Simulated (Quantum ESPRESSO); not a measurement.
# Zone-centre vibrations of BeTe

BeTe, cubic, space group F4̄3m (No. 216), a = 5.556 Å. Zone-centre modes computed with LDA in Quantum ESPRESSO, at the computed lattice constants. Each line is drawn with a width of 8 cm⁻¹, chosen for the plot; the lines are those of transverse modes, and the longitudinal ones of polar modes lie higher.

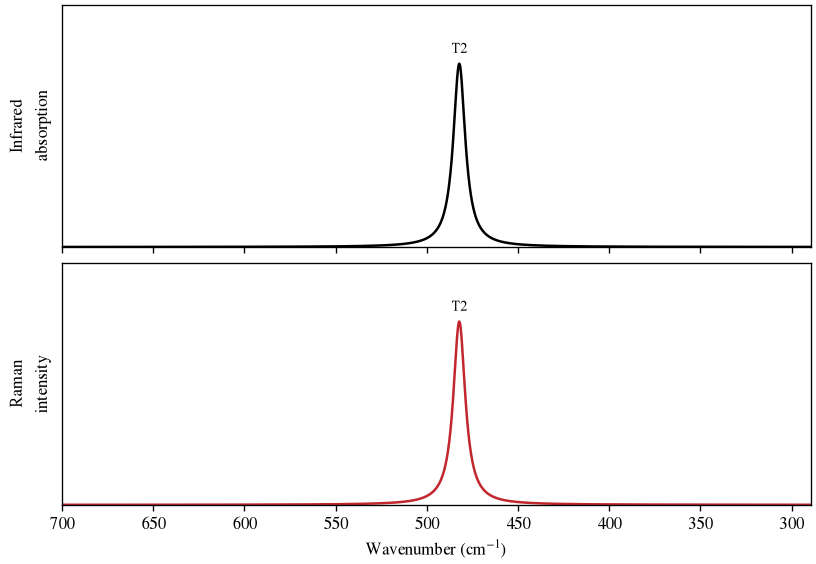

With two atoms in the primitive cell there are 3 optical modes. The two transverse ones lie at 482.2 cm⁻¹; the longitudinal one is lifted by its electric field. The crystal lacks a centre of inversion, which lets a mode appear in both spectra: 482 cm⁻¹.

Measured cost of this study's runs, whether or not they are used above (LDA, BeTe, 2 atoms, k-mesh 8×8×8, cutoff 88 Ry), on shared hosts:

| program | run | hardware | wall time |
| --- | --- | --- | --- |
| Quantum ESPRESSO's pw.x | SCF | 4 MPI ranks of Intel Xeon 6975P-C (Granite Rapids) | 4.9 s |
| Quantum ESPRESSO's ph.x | phonons by linear response | 4 MPI ranks of Intel Xeon 6975P-C (Granite Rapids) | 4.9 min |
| Quantum ESPRESSO's dynmat.x | zone-centre modes, IR and Raman | 1 thread of Intel Xeon 6975P-C (Granite Rapids) | 0.63 s |

Each time is that of one step. Some steps read the files of earlier runs, which need not all be listed here.

[This study's Quantum ESPRESSO runs used a patched development version (8.0dev).]
